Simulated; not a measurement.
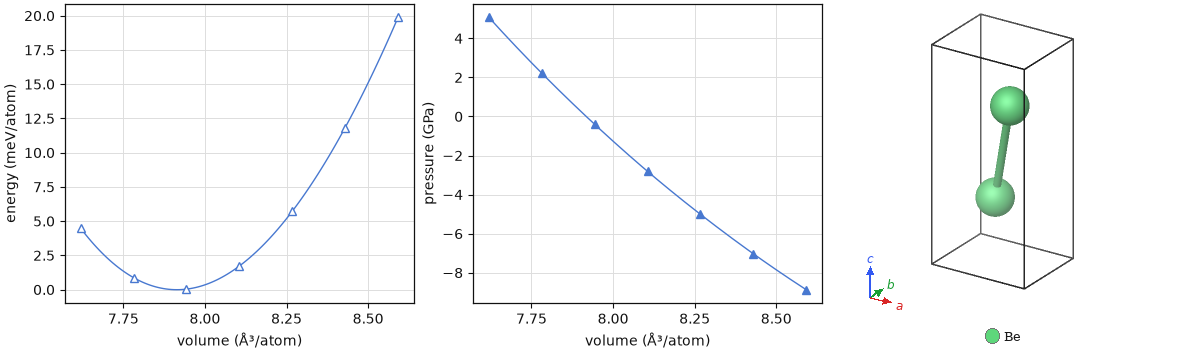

The figure shows the energy and pressure against volume for Be, space group P6_3/mmc (No. 194). The conventional cell is drawn beside the plot.

The given structure:
```xyz
2
Lattice="2.2853 0.0000 0.0000 -1.1426 1.9791 0.0000 0.0000 0.0000 3.5842" Properties=species:S:1:pos:R:3 pbc="T T T"
Be    1.1427    0.6597    2.6882
Be    0.0000    1.3194    0.8961
```

Method: all-electron LAPW DFT, no spin polarisation; energies at scaled volumes of the given cell, shape and fractions fixed, counted from the fit's minimum, third-order Birch-Murnaghan fit. Level: r2SCAN.

```csv
setting,value
k mesh,13×13×8
occupations,Fermi–Dirac
smearing width,0.05 eV
potentials,"all electron LAPW, scalar relativistic"
program settings,basis error eV/atom 0.001
```

Give the fitted equation-of-state parameters.

A third-order Birch–Murnaghan fit gives V0 = 7.91 Å³/atom, B0 = 124 GPa and B′ = 3.4.

How does the pressure vary with volume?

It falls from 5.08 GPa at volume 7.6192 Å³/atom to −8.87 GPa at 8.5918 Å³/atom, and changes sign near 7.92 Å³/atom.

Keep in mind: shape and atomic fractions are frozen while scaling, which makes layered, chain and framework solids too stiff.

Timing: the r2SCAN equation of state behind this (2 atoms in its input) took 19 s of wall time on one thread of Arm Neoverse V2. The host was shared, and the program was a development build.
